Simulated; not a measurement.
# P2W (Cmc2_1): electron–phonon coupling and resistivity

Question: is the lattice of P2W (Cmc2_1) stable, and if so, what are its coupling constant and resistivity?

Main program and level: unnamed code; DFT PBEsol, scalar-relativistic, plane waves, PAW; PAW set soft_1.

Experimental background.

For WP2 (single crystals grown by chemical vapour transport), “Large magnetoresistance in type-II Weyl semimetal WP2” (2017, arxiv:1708.08877) gives, by heat capacity: Sommerfeld coefficient γ (electronic term of C/T at low temperature (paper prints K^-1, C/T …) 1.5 ± 0.05 mJ/(mol K²).

**1. The structure**

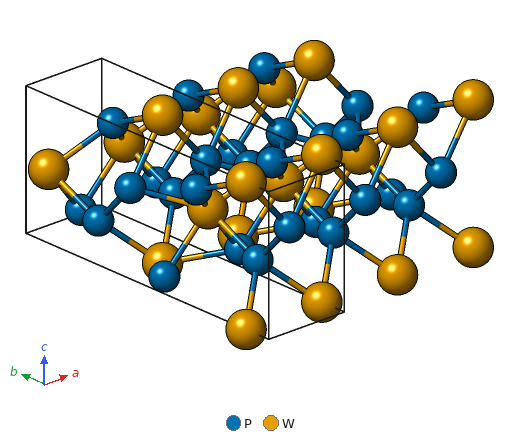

The cell as given, from a free direction (phosphorus blue, tungsten orange). 3×1×1 cells are drawn. This picture shows the conventional cell, with its axes. Some periodic images of atoms are drawn too.

Coordinates:

```cif
data_structure
_symmetry_space_group_name_H-M 'Cmc2_1'
_symmetry_Int_Tables_number 36
_cell_length_a 3.1649
_cell_length_b 11.1599
_cell_length_c 4.9732
_cell_angle_alpha 90.000
_cell_angle_beta 90.000
_cell_angle_gamma 90.000
_cell_volume 175.65
loop_
_atom_site_label
_atom_site_type_symbol
_atom_site_symmetry_multiplicity
_atom_site_Wyckoff_symbol
_atom_site_fract_x
_atom_site_fract_y
_atom_site_fract_z
_atom_site_occupancy
P1 P 4 a 0.50000 0.92990 0.11670 1
P2 P 4 a 0.50000 0.79800 0.80030 1
W1 W 4 a 0.50000 0.59314 0.00000 1
```

**2. Relaxing cell and atoms**

The structure is brought to rest under this functional.

File input.yaml:

```yaml
crystal:
  lattice:
    - [1.58245, -5.57995, 0.0]
    - [1.58245, 5.57995, 0.0]
    - [0.0, 0.0, 4.9732]
  atoms:
    - { symbol: P, position: [0.5701, 0.4299, 0.1167] }
    - { symbol: P, position: [0.4299, 0.5701, 0.6167] }
    - { symbol: P, position: [0.702, 0.298, 0.8003] }
    - { symbol: P, position: [0.298, 0.702, 0.3003] }
    - { symbol: W, position: [0.90686, 0.09314, 0.0] }
    - { symbol: W, position: [0.09314, 0.90686, 0.5] }
kpoints:
  mp_grid: { grid: [8, 8, 6] }
hamiltonian:
  xc: pbesol
  pseudopotentials: { kind: paw, paw: { folder: soft_1 }, xc_functional: pbe }
scf:
  occupations: { method: gaussian, width: 0.1 }
output:
  forces: true
  stress: true
  eigenvalues: true
relax:
  adjacent_minimum: "off"
  f_tol: 0.005
  max_steps: 80
  cell: { stress_tol: 0.05 }
```

The run is started by

```
$ dft run input.yaml --threads 16 --pin off --max-ram 92160MiB --backend cuda --events-out ev --progress --plain --runs-dir out --max-vram 78GiB
```

Numbers of over 12 decimals in the logs are rounded to 6 here.

The program printed:

```text
Engine: dft, aarch64-unknown-linux-gnu
Pseudopotentials: kind: paw
Pseudopotential: P, paw, valence charge 5, recommended cutoff 420 eV (normal), soft_1/P.paw
Pseudopotential: W, paw, valence charge 14, recommended cutoff 420 eV (normal), soft_1/W.paw
Functional definition: PBEsol
  exchange = pbesol_x
  correlation = pbesol_c
[...]
Crystal: 6 atoms, lattice volume = 87.827 Å³
Basis set: ecut = 420 eV, 1735 PW (Γ), exchange–correlation on 80×80×72 points (8 copies of the dense FFT grid, shifted against one another)
Bands: 30, of which v1, the nominal top of the filled ones, is band 24 counted from 1 (23 counted from 0)
Symmetry: 4 space group operations
Space group: Cmc21 (ITA 36), of the structure as read, at distance tolerance 4.4e-5 Å
k-points: 84 of 384 (time reversal used)
Non-local potential: P, projectors of the file, l = 0: 2, l = 1: 2, l = 2: 1
Non-local potential: W, projectors of the file, l = 0: 3, l = 1: 2, l = 2: 2, l = 3: 1
PAW form: soft (Blöchl's): semilocal exchange-correlation on the pseudo side does not see the compensation charge
PAW frozen core: P, regenerated for the run's functional, and the local potential with it (the file was generated under x = pbe(κ = 0.804, μ = 0.219515), c = pbe(β = 0.066725))
PAW frozen core: W, regenerated for the run's functional, and the local potential with it (the file was generated under x = pbe(κ = 0.804, μ = 0.219515), c = pbe(β = 0.066725))
PAW one-centre angular grid: P, 110 points (default); XC on 64 Gauss nodes
PAW one-centre angular grid: W, 590 points (default); XC on 64 Gauss nodes
Initial density: superposition of atomic densities (chi_scale 0.1, normalization cell, long waves kept (reshape's long-wave potential 0.00 eV rms))
Initial wavefunctions: pseudopotential atomic-orbital guess
[...]
Functional: x = pbesol(κ = 0.804, μ = 0.123457), c = pbesol(β = 0.046)
SCF iter   1: F=—  HF=-23478.809334 eV  |F-HF|=—  |Δ(HF+E_count)|=         —  Δρ=5.12e-2  dr2=1.77e0  ethr=3.10e-3  ⟨swp⟩=6.8  Hψ=13271  notcnv=0
preconditioner: auto → Kerker (q_TF=auto, 2.467 Å⁻¹)  [metal: Δε(μ)=0.029 eV  Ē_g=8.163 eV  σ=0.100 eV  W_gap=0.16  n_scr=22 (ndim 8)  ℏωp=22.4 eV  f_vac=0.000  D(μ)=1.03/eV (n_scr^D=4)]
SCF iter   2: F=—  HF=-23478.416991 eV  |F-HF|=—  |Δ(HF+E_count)|=   3.92e-1  Δρ=2.88e-2  dr2=5.30e-1  ethr=3.10e-3  ⟨swp⟩=2.0  Hψ=3631  notcnv=0  defer=53
[...]
SCF iter   7: F=-23478.241930 eV  HF=-23478.241930 eV  |F-HF|=1.73e-8  |Δ(HF+E_count)|=   2.62e-7  Δρ=7.85e-6  dr2=5.39e-8  ethr=2.08e-10  ⟨swp⟩=7.9  Hψ=13862  notcnv=0
SCF 1 converged in 7 iterations: F = -23478.241930 eV  dr2 = 5.39e-8
  greatest PAW one-centre occupation: 0.999 electrons in one spin orbital (limit 2), on the W atom at site 5 (counted from 0), in its partial waves of l = 0
relax step   1: F+E_penalty+E_count = -23478.24192966 eV  Δ(F+E_penalty+E_count) = +0.000e0 eV  max|allowed force component| = 1.390e-1 eV/Å  Δτ_max = 0.0000 Å  P = -2.038 GPa  Ω = 87.827 Å³  (7 SCF iters, dr2 threshold 1.00e-7 eV, accepted)
[...]
Crystal: 6 atoms, lattice volume = 86.253 Å³
Basis set: ecut = 420 eV, 1699 PW (Γ), exchange–correlation on 80×80×72 points (8 copies of the dense FFT grid, shifted against one another)
[...]
iter 1 solved again at ethr=1.15e-5 eV; its pass at ethr=3.10e-3 eV (dr2=5.50e-3 eV) is discarded
SCF iter   1: F=—  HF=-23478.247868 eV  |F-HF|=—  |Δ(HF+E_count)|=         —  Δρ=2.14e-3  dr2=5.66e-3  ethr=1.15e-5  ⟨swp⟩=1.3  Hψ=13441  notcnv=0
preconditioner: auto → Kerker (q_TF=auto, 2.474 Å⁻¹)  [metal: Δε(μ)=0.026 eV  Ē_g=8.104 eV  σ=0.100 eV  W_gap=0.14  n_scr=22 (ndim 8)  ℏωp=22.6 eV  f_vac=0.000  D(μ)=1.10/eV (n_scr^D=4)]
SCF iter   2: F=—  HF=-23478.247026 eV  |F-HF|=—  |Δ(HF+E_count)|=   8.42e-4  Δρ=1.17e-3  dr2=1.34e-3  ethr=1.15e-5  ⟨swp⟩=1.3  Hψ=2621  notcnv=0
[...]
SCF iter   5: F=-23478.246686 eV  HF=-23478.246686 eV  |F-HF|=9.82e-8  |Δ(HF+E_count)|=   6.07e-7  Δρ=1.21e-5  dr2=2.14e-7  ethr=1.25e-9  ⟨swp⟩=6.4  Hψ=13372  notcnv=0
SCF 2 converged in 5 iterations: F = -23478.246686 eV  dr2 = 2.14e-7
relax step   2: F+E_penalty+E_count = -23478.24668631 eV  Δ(F+E_penalty+E_count) = -4.757e-3 eV  max|allowed force component| = 7.271e-2 eV/Å  Δτ_max = 0.0217 Å  P = +1.301 GPa  Ω = 86.253 Å³  energy of the carried Pulay correction = +3.803e-4 eV  (5 SCF iters, dr2 threshold 6.00e-7 eV, accepted)
[...]
relax step   3: F+E_penalty+E_count = -23478.25063617 eV  Δ(F+E_penalty+E_count) = -3.950e-3 eV  max|allowed force component| = 2.803e-2 eV/Å  Δτ_max = 0.0101 Å  P = +0.055 GPa  Ω = 86.872 Å³  energy of the carried Pulay correction = +2.298e-4 eV  (5 SCF iters, dr2 threshold 6.00e-7 eV, accepted)
[...]
relax step   4: F+E_penalty+E_count = -23478.25070905 eV  Δ(F+E_penalty+E_count) = -7.288e-5 eV  max|allowed force component| = 1.682e-2 eV/Å  Δτ_max = 0.0007 Å  P = +0.021 GPa  Ω = 86.885 Å³  energy of the carried Pulay correction = +2.267e-4 eV  (4 SCF iters, dr2 threshold 8.53e-8 eV, accepted)
[...]
relax step   5: F+E_penalty+E_count = -23478.25072054 eV  Δ(F+E_penalty+E_count) = -1.149e-5 eV  max|allowed force component| = 8.563e-3 eV/Å  Δτ_max = 0.0012 Å  P = -0.052 GPa  Ω = 86.908 Å³  energy of the carried Pulay correction = +2.212e-4 eV  (4 SCF iters, dr2 threshold 1.77e-8 eV, accepted)
[...]
relax step   6: F+E_penalty+E_count = -23478.25073551 eV  Δ(F+E_penalty+E_count) = -1.497e-5 eV  max|allowed force component| = 8.538e-4 eV/Å  Δτ_max = 0.0006 Å  P = -0.003 GPa  Ω = 86.893 Å³  energy of the carried Pulay correction = +2.248e-4 eV  (3 SCF iters, dr2 threshold 1.88e-8 eV, accepted)
[...]
SCF 7 converged in 5 iterations: F = -23478.250517 eV  dr2 = 6.97e-12
relax step   7: F+E_penalty+E_count = -23478.25051716 eV  Δ(F+E_penalty+E_count) = +2.183e-4 eV  max|allowed force component| = 8.652e-4 eV/Å  Δτ_max = 0.0000 Å  P = -0.004 GPa  Ω = 86.893 Å³  stress off target by 8.23e-3 GPa  SCF on the basis re-selected at this cell (its energy is not comparable with the rows above)  (5 SCF iters)
basis re-selected at this cell: Δ(F+E_penalty+E_count) = +2.183e-4 eV, ΔP = -0.002 GPa vs the last step (what re-selecting the basis moved, of the pressure what is left beyond the Pulay correction that the steps carried, after the strain that the cell walked since its last selection, with what the two solves' SCF thresholds leave and, on support functions, any second-order correction that the steps lacked; it is no m [...]
SCF converged after 5 iterations
Free energy (F): -23478.250517 eV
Harris-Foulkes:  -23478.250517 eV  (|F-HF|=3.64e-12)
Internal energy: -23478.245196 eV  (E = F + TS)
E sigma→0 (E₀):  -23478.247857 eV
Entropy (-TS):   -0.005321 eV (-0.887 meV/atom)
Fermi energy:    15.474832 eV
--- Per-component energies (eV) ---
  E_band       = -196.523157
  E_kinetic    = 1134.988725
  E_local      = -1969.033343  (includes V_loc(G=0)·N_el)
  E_nonlocal   = 82.615876
  E_hartree    = 815.278317
  E_xc         = -827.988201
  E_vxc        = -716.525551  (∫ρ·V_xc dr)
  E_paw        = -19075.221694  (= ΣΔE_a)
  E_vpaw       = -359.125830  (= ΣTr[D̂ρ^β])
  E_aug_tail   = 0.000306  (compensation charges beyond the density's cutoff)
  E_ewald      = -3639.513282
  E_core_change = 0.628100  (= ΣΔE_core)
  E_smearing   = -0.005321  (= −TS)
  E_closure    = 0.000000  (closes the sum)
  Σ components = -23478.250517   (vs F -23478.250517, Δ=0.00e0)
--- Forces (eV/Å), atoms counted from 1 ---
  atom   1  P     -0.00000000     0.00006834     0.00016373
  atom   2  P      0.00000000    -0.00006834     0.00016373
  atom   3  P     -0.00000000    -0.00020880     0.00070141
  atom   4  P      0.00000000     0.00020880     0.00070141
  atom   5  W     -0.00000000    -0.00008529    -0.00086520
  atom   6  W      0.00000000     0.00008529    -0.00086520
  max |Σ_I F_I| component: 1.25e-7 eV/Å
--- Stress (GPa, compression-positive) ---
       -0.002889       0.000000      -0.000000
        0.000000      -0.002345       0.000000
       -0.000000       0.000000      -0.008231
  P = ⅓ Tr σ = -0.0045 GPa (-0.045 kbar)
--- Band table (eV; the first three rows and the last of 84) ---
  k-point 0: bands = [... 20 lower, 13.3316, 13.9459, 14.2452, 14.5921, 15.7862, 16.8406, 16.8413, 17.5054, ... 2 higher]
  k-point 1: bands = [... 20 lower, 13.8850, 13.9982, 14.2067, 14.9168, 15.9324, 16.8470, 16.9619, 17.7939, ... 2 higher]
  k-point 2: bands = [... 20 lower, 14.1717, 14.2647, 14.6802, 15.3569, 16.2326, 16.7077, 17.2230, 17.8290, ... 2 higher]
  k-point 83: bands = [... 20 lower, 13.7135, 13.7135, 14.3275, 14.3275, 16.5110, 16.5110, 18.2955, 18.2955, ... 2 higher]
--- Relaxed structure (6 steps of the walk, 6 accepted, 1 SCFs on fresh bases) ---
  F+E_penalty+E_count = -23478.25051716 eV   max|allowed force component| = 8.652e-4 eV/Å   (the final SCF, on the basis selected at the relaxed cell)
  cell:  # Å, volume = 86.8932 Å³
    - [1.576411, -5.564825, -2.0963630676395285e-18]
    - [1.576411, 5.564825, -2.0963630676395292e-18]
    - [-6.588285764469591e-18, 0, 4.952616]
  atoms:
    - { symbol: P, position: [0.570106, 0.429894, 0.117307] }
    - { symbol: P, position: [0.429894, 0.570106, 0.617307] }
    - { symbol: P, position: [0.703004, 0.296996, 0.799278] }
    - { symbol: P, position: [0.296996, 0.703004, 0.299278] }
    - { symbol: W, position: [0.906907, 0.093093, 0.000414883] }
    - { symbol: W, position: [0.093093, 0.906907, 0.500415] }
```

Elapsed: 4.7 s, on 1 × NVIDIA GB200 with 16 threads of Arm Neoverse V2, shared host; peak memory 1.1 GiB; 16 s of CPU time.

Relaxation path:

```csv
step,energy less that of the first step (eV),largest force component (eV/Å),pressure (GPa),volume (Å³)
1,0.0000,0.1390,-2.04,87.83
2,-0.0048,0.0727,1.30,86.25
3,-0.0087,0.0280,0.06,86.87
4,-0.0088,0.0168,0.02,86.89
5,-0.0088,0.0086,-0.05,86.91
6,-0.0088,0.0009,0.00,86.89
7*,-0.0086,0.0009,0.00,86.89
```

Relaxation steps marked * repeat the geometry before them on a plane-wave basis chosen anew for their cell, so energy and pressure can jump there.

Forces are held to the 4 operations that the run works with; a distortion that breaks them can't arise in this run.

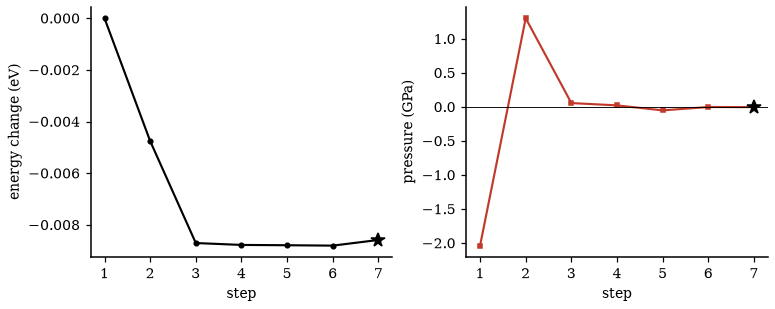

Energy and pressure along the relaxation. Stars mark steps on a basis chosen anew.

```csv
"conventional cell, symmetrised",before,after,change
a (Å),3.165,3.153,-0.4 %
b (Å),11.160,11.130,-0.3 %
c (Å),4.973,4.953,-0.4 %
volume (Å³/atom),14.64,14.48,-1.1 %
```

The atoms that moved most (Å, as changes of fractional coordinates times the final cell):

```csv
atom,dx,dy,dz,length
P4,0.000,0.011,-0.005,0.012
P3,0.000,-0.011,-0.005,0.012
```

Final coordinates:

```xyz
6
Lattice="1.5764 -5.5648 0.0000 1.5764 5.5648 0.0000 0.0000 0.0000 4.9526" Properties=species:S:1:pos:R:3 pbc="T T T"
P     1.5764   -0.7803    0.5810
P     1.5764    0.7803    3.0573
P     1.5764   -2.2594    3.9585
P     1.5764    2.2594    1.4822
W     1.5764   -4.5287    0.0021
W     1.5764    4.5287    2.4784
```

This step gave:

```yaml
pressure: -0.004489 GPa
volume_per_atom: 14.48 Å³/atom
metallic_on_mesh: yes
gap_on_the_k_mesh: 0 eV
```

The largest force is now 8.7e-4 eV/Å and the largest stress component 0.0082 GPa.

**3. Tight relaxation**

Phonons are second derivatives about the minimum, so the remaining forces must be small: the thresholds are tightened.

File input.yaml:

```yaml
crystal:
  lattice:
    - [1.5764114832, -5.5648251809, 0.0]
    - [1.5764114832, 5.5648251809, 0.0]
    - [0.0, 0.0, 4.9526160428]
  atoms:
    - { symbol: P, position: [0.5701059967, 0.4298940033, 0.1173073425] }
    - { symbol: P, position: [0.4298940033, 0.5701059967, 0.6173073425] }
    - { symbol: P, position: [0.7030044903, 0.2969955097, 0.7992777742] }
    - { symbol: P, position: [0.2969955097, 0.7030044903, 0.2992777742] }
    - { symbol: W, position: [0.9069065965, 0.0930934035, 0.0004148833] }
    - { symbol: W, position: [0.0930934035, 0.9069065965, 0.5004148833] }
kpoints:
  mp_grid: { grid: [10, 10, 6] }
hamiltonian:
  xc: pbesol
  pseudopotentials: { kind: paw, paw: { folder: soft_1 }, xc_functional: pbe }
scf:
  occupations: { method: methfessel_paxton, width: 0.2 }
output:
  forces: true
  stress: true
  eigenvalues: true
relax:
  adjacent_minimum: "off"
  f_tol: 0.001
  max_steps: 60
  cell: { stress_tol: 0.01 }
```

The program printed:

```text
[the first part of the log is left out]
  E_closure    = -0.000000  (closes the sum)
  Σ components = -23478.244282   (vs F -23478.244282, Δ=0.00e0)
--- Forces (eV/Å), atoms counted from 1 ---
  atom   1  P      0.00000000     0.00019059     0.00011051
  atom   2  P      0.00000000    -0.00019059     0.00011051
  atom   3  P      0.00000000    -0.00024136     0.00010264
  atom   4  P      0.00000000     0.00024136     0.00010264
  atom   5  W      0.00000000    -0.00010289    -0.00021325
[...]
--- Relaxed structure (5 steps of the walk, 4 accepted, 1 SCFs on fresh bases) ---
[...]
cell:  # Å, volume = 86.8701 Å³
    - [1.575381, -5.568367, 0.0]
    - [1.575381, 5.568367, 0.0]
    - [0.0, 0.0, 4.951386]
  atoms:
    - { symbol: P, position: [0.570116, 0.429884, 0.117301] }
    - { symbol: P, position: [0.429884, 0.570116, 0.617301] }
    - { symbol: P, position: [0.703047, 0.296953, 0.799310] }
    - { symbol: P, position: [0.296953, 0.703047, 0.299310] }
    - { symbol: W, position: [0.906782, 0.093218, 0.000389468] }
    - { symbol: W, position: [0.093218, 0.906782, 0.500389] }
[key lines of the parts left out:]
P = ⅓ Tr σ = -0.0025 GPa (-0.025 kbar)
```

It took 5.4 s on 1 × NVIDIA GB200 with 16 threads; peak memory 1.1 GiB; 19 s of CPU time.

Little changed from the start: no atom moved by 0.005 Å and no cell edge by 0.1 %.

Numbers from this step:

```
pressure : -0.002535 GPa
```

The largest force is now 2.4e-4 eV/Å and the largest stress component 0.0037 GPa, small enough for phonons.

(Part 1 of 3 ends here.)

[Logs are printed without paths, hosts, clocks, repeated set-up lines and the standing remarks that a program may print on its own settings, such as how far it seeks lower states.]

[Hosts, paths, dates, database ids (printed as entryN), source tags and the programs' standing remarks are cut or masked in the printed files.]
